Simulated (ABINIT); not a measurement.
# Positron calculation, with input and output: Cd (part 1 of 2)

System: Cd (P6₃/mmc, 2 atoms in the cell).
Method: Kohn-Sham DFT of a periodic cell, LDA, JTH PAW LDA v2.0, no spin polarisation (ABINIT 10.8.3).

The structure derives from an entry of the Crystallography Open Database.

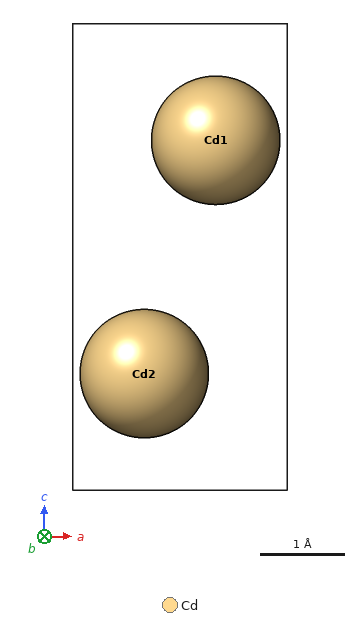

**Figure 1.** The structure (spheres-only view of the cell of the calculation, along the b axis; atoms are numbered from 1 in the order of the input). An atom can appear more than once, as a periodic image.

Input
```
ndtset 2

pp_dirpath "./"
pseudos "Cd.LDA_PW-JTH.xml"

acell 3*1.0
rprim
     5.6292484609     0.0000000000     0.0000000000
    -2.8146242304     4.8750721714     0.0000000000
     0.0000000000     0.0000000000    10.6158199640
ntypat 1
znucl 48
natom 2
typat 1 1
xred
            2/3            1/3            3/4
            1/3            2/3            1/4

ecut 16.0
pawecutdg 32.0

ixc 7

nstep 80

iomode 3
prteig 0
prtebands 0
prtwf 0

kptopt1 1
ngkpt1 7 7 4
nshiftk1 1
shiftk1 0.0 0.0 0.0
nband1 16
occopt1 4
tsmear1 0.00367493
tolvrs1 1.0e-10
prtden1 1

positron2 1
ixcpositron2 3
getden2 1
kptopt2 0
nkpt2 1
kpt2 0.0 0.0 0.0
nband2 1
occopt2 2
occ2 1.0
posocc2 1.0
toldfe2 1.0e-7
nline2 10
nnsclo2 2
optforces2 0
optstress2 0
prtden2 0
```

Hardware: 1 thread of Arm Neoverse V1, 112 GiB of memory available, shared host.

Launched with:
```bash
abinit run.abi > log 2>&1
```

Output
```
.Version 10.8.3 of ABINIT
 DATASET    1 : space group P6_3/m m c (#194); Bravais hP (primitive hexag.)
================================================================================
 Values of the parameters that define the memory need for DATASET  1.
     intxc =       0    ionmov =       0      iscf =      17    lmnmax =      18
     lnmax =       6     mgfft =      40  mpssoang =       3    mqgrid =    3001
     natom =       2  nloc_mem =       2    nspden =       1   nspinor =       1
    nsppol =       1      nsym =      24    n1xccc =       1    ntypat =       1
    occopt =       4   xclevel =       1
       mpw =         905          nfft =       23040          nkpt =          24
 PAW method is used; the additional fine FFT grid is defined by:
   mgfftf=        60    nfftf =     54000
================================================================================
================================================================================

 DATASET    2 : space group P6_3/m m c (#194); Bravais hP (primitive hexag.)
================================================================================
 Values of the parameters that define the memory need for DATASET  2.
     intxc =       0    ionmov =       0      iscf =      17    lmnmax =      18
     lnmax =       6     mgfft =      40  mpssoang =       3    mqgrid =    3001
     natom =       2  nloc_mem =       2    nspden =       1   nspinor =       1
    nsppol =       1      nsym =      24    n1xccc =       1    ntypat =       1
    occopt =       2   xclevel =       1
       mpw =         436          nfft =       23040          nkpt =           1
 PAW method is used; the additional fine FFT grid is defined by:
   mgfftf=        60    nfftf =     54000
================================================================================
================================================================================

--------------------------------------------------------------------------------
------------- Echo of variables that govern the present computation ------------
--------------------------------------------------------------------------------
 -outvars: echo values of preprocessed input variables --------
            acell      1.0000000000E+00  1.0000000000E+00  1.0000000000E+00 Bohr
              amu      1.12411000E+02
             ecut      1.60000000E+01 Hartree
           getden1          0
           getden2          1
              ixc           7
      ixcpositron1          1
      ixcpositron2          3
           jdtset        1    2
           kptopt1          1
           kptopt2          0
         kptrlatt        7    0    0      0    7    0      0    0    4
          kptrlen1     3.94047392E+01
          kptrlen2     3.00000000E+01
            natom           2
            nband1         16
            nband2          1
           ndtset           2
            ngfft          24      24      40
          ngfftdg          30      30      60
             nkpt1         24
             nkpt2          1
            nline1          4
            nline2         10
           nnsclo1          0
           nnsclo2          2
            nstep          80
             nsym          24
           ntypat           1
           occopt1          4
           occopt2          2
        optforces1          2
        optforces2          0
        optstress1          1
        optstress2          0
        pawecutdg      3.20000000E+01 Hartree
         positron1          0
         positron2          1
           prtden1          1
           prtden2          0
        prtebands           0
           prteig           0
            prtwf           0
            rprim      5.6292484609E+00  0.0000000000E+00  0.0000000000E+00
                      -2.8146242304E+00  4.8750721714E+00  0.0000000000E+00
                       0.0000000000E+00  0.0000000000E+00  1.0615819964E+01
           shiftk1     0.00000000E+00  0.00000000E+00  0.00000000E+00
           shiftk2     5.00000000E-01  5.00000000E-01  5.00000000E-01
          spgroup         194
           toldfe1     0.00000000E+00 Hartree
           toldfe2     1.00000000E-07 Hartree
           tolvrs1     1.00000000E-10
           tolvrs2     0.00000000E+00
           tsmear1     3.67493000E-03 Hartree
           tsmear2     1.00000000E-02 Hartree
            typat      1  1
           useylm           1
           xangst      1.4894349990E+00  8.5992569762E-01  4.2132374971E+00
                       1.7639069190E-11  1.7198513952E+00  1.4044124990E+00
            xcart      2.8146242305E+00  1.6250240571E+00  7.9618649730E+00
                       3.3333009885E-11  3.2500481143E+00  2.6539549910E+00
             xred      6.6666666667E-01  3.3333333333E-01  7.5000000000E-01
                       3.3333333333E-01  6.6666666667E-01  2.5000000000E-01
            znucl       48.00000

================================================================================

 chkinp: Checking input parameters for consistency, jdtset=   1.

 chkinp: Checking input parameters for consistency, jdtset=   2.

================================================================================
== DATASET  1 ==================================================================

--- !DatasetInfo
iteration_state: {dtset: 1, }
dimensions: {natom: 2, nkpt: 24, mband: 16, nsppol: 1, nspinor: 1, nspden: 1, mpw: 905, }
cutoff_energies: {ecut:  16.0, pawecutdg:  32.0, }
electrons: {nelect:   2.40000000E+01, charge:   0.00000000E+00, occopt:   4.00000000E+00, tsmear:   3.67493000E-03, }
meta: {optdriver: 0, ionmov: 0, optcell: 0, iscf: 17, paral_kgb: 0, }
...

 Exchange-correlation functional for the present dataset will be:
  LDA: Perdew-Wang 92 LSD fit to Ceperley-Alder data - ixc=7
  J.P.Perdew and Y.Wang, PRB 45, 13244 (1992)

 Real(R)+Recip(G) space primitive vectors, cartesian coordinates (Bohr,Bohr^-1):
 R(1)=  5.6292485  0.0000000  0.0000000  G(1)=  0.1776436  0.1025626  0.0000000
 R(2)= -2.8146242  4.8750722  0.0000000  G(2)=  0.0000000  0.2051252  0.0000000
 R(3)=  0.0000000  0.0000000 10.6158200  G(3)=  0.0000000  0.0000000  0.0941990
 Unit cell volume ucvol=  2.9132987E+02 bohr^3
 Angles (23,13,12)=  9.00000000E+01  9.00000000E+01  1.20000000E+02 degrees

 Coarse grid specifications (used for wave-functions):

 getcut: wavevector=  0.0000  0.0000  0.0000  ngfft=  24  24  40
         ecut(hartree)=     16.000   => boxcut(ratio)=   2.09258

 Fine grid specifications (used for densities):

 getcut: wavevector=  0.0000  0.0000  0.0000  ngfft=  30  30  60
         ecut(hartree)=     32.000   => boxcut(ratio)=   2.09436

--- Pseudopotential description ------------------------------------------------
- pspini: atom type   1  psp file is ./Cd.LDA_PW-JTH.xml
 Pseudopotential format is: paw10
 basis_size (lnmax)=  6 (lmn_size= 18), orbitals=   0   0   1   1   2   2
 Spheres core radius: rc_sph= 2.50233826
 Shapefunction is BESSEL type: shapef(r,l)=aa(1,l)*jl(q(1,l)*r)+aa(2,l)*jl(q(2,l)*r)
 Radius for shape functions =  2.31074885
 Compensation charge density is not taken into account in XC energy/potential

   1.19152097E+03                                ecore*ucvol(ha*bohr**3)
--------------------------------------------------------------------------------

================================================================================

--- !BeginCycle
iteration_state: {dtset: 1, }
solver: {iscf: 17, nstep: 80, nline: 4, wfoptalg: 10, }
tolerances: {tolvrs: 1.00E-10, }
...

     iter   Etot(hartree)      deltaE(h)  residm     nres2
 ETOT  1  -95.241652894006    -9.524E+01 6.672E-01 1.541E+00
 ETOT  2  -95.359481097760    -1.178E-01 6.388E-02 2.679E-01
 ETOT  3  -95.358291112794     1.190E-03 3.996E-02 3.006E-02
 ETOT  4  -95.358774789703    -4.837E-04 2.522E-02 5.821E-03
 ETOT  5  -95.358926441509    -1.517E-04 2.092E-02 1.080E-03
 ETOT  6  -95.358956597540    -3.016E-05 2.465E-02 4.189E-05
 ETOT  7  -95.358971942824    -1.535E-05 1.496E-02 1.833E-05
 ETOT  8  -95.358976848093    -4.905E-06 1.320E-02 9.544E-07
 ETOT  9  -95.358978705823    -1.858E-06 1.457E-02 5.234E-07
 ETOT 10  -95.358979445007    -7.392E-07 2.372E-02 1.799E-07
 ETOT 11  -95.358979752097    -3.071E-07 1.636E-02 3.665E-08
 ETOT 12  -95.358979883794    -1.317E-07 1.281E-02 4.982E-09
 ETOT 13  -95.358979941284    -5.749E-08 5.714E-03 2.009E-09
 ETOT 14  -95.358979966614    -2.533E-08 6.627E-03 1.736E-09
 ETOT 15  -95.358979978041    -1.143E-08 4.725E-03 3.034E-10
 ETOT 16  -95.358979983235    -5.194E-09 4.943E-03 5.859E-10
 ETOT 17  -95.358979985625    -2.390E-09 3.056E-03 1.368E-10
 ETOT 18  -95.358979986741    -1.116E-09 2.660E-03 1.191E-11

 At SCF step   18       nres2   =  1.19E-11 < tolvrs=  1.00E-10 =>converged.

 Cartesian components of stress tensor (hartree/bohr^3)
  sigma(1 1)=  1.97669932E-04  sigma(3 2)=  0.00000000E+00
  sigma(2 2)=  1.97669932E-04  sigma(3 1)=  0.00000000E+00
  sigma(3 3)=  1.48081804E-04  sigma(2 1)= -1.46012197E-13

--- !ResultsGS
iteration_state: {dtset: 1, }
comment   : Summary of ground state results
lattice_vectors:
- [  5.6292485,   0.0000000,   0.0000000, ]
- [ -2.8146242,   4.8750722,   0.0000000, ]
- [  0.0000000,   0.0000000,  10.6158200, ]
lattice_lengths: [   5.62925,    5.62925,   10.61582, ]
lattice_angles: [ 90.000,  90.000, 120.000, ] # degrees, (23, 13, 12)
lattice_volume:   2.9132987E+02
convergence: {deltae: -1.116E-09, res2:  1.191E-11, residm:  2.660E-03, diffor: null, }
etotal    :  -9.53589800E+01
entropy   :   0.00000000E+00
fermie    :   2.62543599E-01
cartesian_stress_tensor: # hartree/bohr^3
- [  1.97669932E-04,  -1.46012197E-13,   0.00000000E+00, ]
- [ -1.46012197E-13,   1.97669932E-04,   0.00000000E+00, ]
- [  0.00000000E+00,   0.00000000E+00,   1.48081804E-04, ]
pressure_GPa:  -5.3293E+00
xred      :
- [  6.6667E-01,   3.3333E-01,   7.5000E-01, Cd]
- [  3.3333E-01,   6.6667E-01,   2.5000E-01, Cd]
cartesian_forces: # hartree/bohr
- [ -0.00000000E+00,   6.90411631E-29,  -0.00000000E+00, ]
- [ -0.00000000E+00,  -6.90411631E-29,  -0.00000000E+00, ]
force_length_stats: {min:   6.90411631E-29, max:   6.90411631E-29, mean:   6.90411631E-29, }
...

 Integrated electronic density in atomic spheres:
 ------------------------------------------------
 Atom  Sphere_radius  Integrated_density
    1        2.50234         10.46027672
    2        2.50234         10.46027672

================================================================================

 ----iterations are completed or convergence reached----

 Mean square residual over all n,k,spin=   17.630E-06; max=  26.599E-04
 reduced coordinates (array xred) for    2 atoms
       0.666666666667      0.333333333333      0.750000000000
       0.333333333333      0.666666666667      0.250000000000
 rms dE/dt=  2.0929E-28; max dE/dt=  4.7121E-28; dE/dt below (all hartree)
    1       0.000000000000     -0.000000000000      0.000000000000
    2       0.000000000000      0.000000000000      0.000000000000

 cartesian coordinates (angstrom) at end:
    1      1.48943499900790     0.85992569762071     4.21323749714012
    2      0.00000000001764     1.71985139524142     1.40441249904671

 cartesian forces (hartree/bohr) at end:
    1     -0.00000000000000     0.00000000000000    -0.00000000000000
    2     -0.00000000000000    -0.00000000000000    -0.00000000000000
 frms,max,avg= 3.9860934E-29 6.9041163E-29   0.000E+00  0.000E+00  0.000E+00 h/b
```
